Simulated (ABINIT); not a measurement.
# Electron bands of SrCl₂

SrCl₂ (space group Fm3̄m, No. 225); a = 6.977 Å. The bands below were calculated in ABINIT with the PBE functional (a plane-wave cutoff of 762 eV). Dots are the computed points. Zero is the top of the valence band.

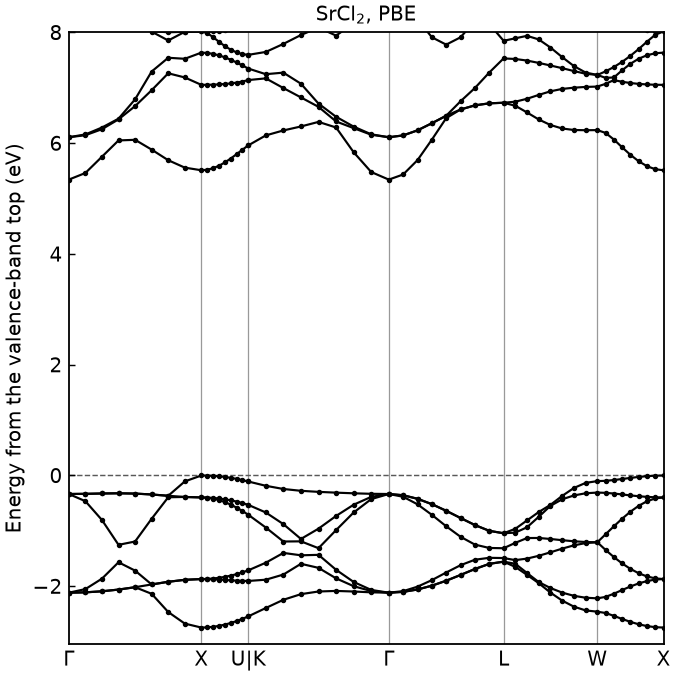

On the lines shown, the highest filled state is at X, the lowest empty one at Γ. The gap between them is 5.34 eV and indirect; the smallest vertical gap is 5.51 eV, at X. The top valence bands (6 of them) reach down to −2.7 eV. PBE as a rule gives too small a gap, so the measured one is probably larger.

Wall times in the study that this comes from, which may hold more runs than are used here (ABINIT, PBE, SrCl2, 3 atoms, cutoff 28 Ha), all on 4 MPI ranks of Arm Neoverse V1, shared host:

| run | k-mesh | wall time |
| --- | --- | --- |
| SCF | 6×6×6 | 13 s |
| bands | – | 21 s |

Each time is that of one step. Some steps read the files of earlier runs, which need not all be listed here.
